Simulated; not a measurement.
# Counting the atoms in a cell of Au₂S

Au₂S (space group Pn3̄m, No. 224), with a = 5.186 Å. This is the relaxed structure, by LDA.

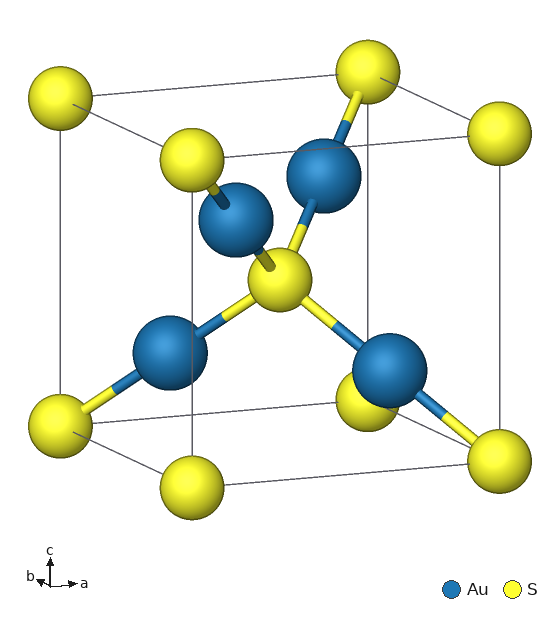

An atom on a face belongs half to this cell, one on an edge a quarter and one at a corner an eighth, since the neighbouring cells share it. That gives:

| element | place | drawn | share of each | atoms |
| --- | --- | --- | --- | --- |
| Au | inside | 4 | 1 | 4 |
| S | at a corner | 8 | 1/8 | 1 |
| S | inside | 1 | 1 | 1 |

So the cell holds 4 Au and 2 S, which is two formula units of Au₂S.

Its volume is 139.45 Å³ and the atoms in it weigh 851.99 u, so the density is 851.99 × 1.6605 / 139.45 = 10.15 g/cm³.

The structure is taken as given: this run doesn't tell whether it is the form that the compound takes at room conditions.

Run time: 11 s on 1 thread of Intel Xeon Platinum 8488C (Sapphire Rapids), shared host (cell relaxation, LDA, Au2S, 6 atoms, k-mesh 5×5×5, cutoff 420 eV).
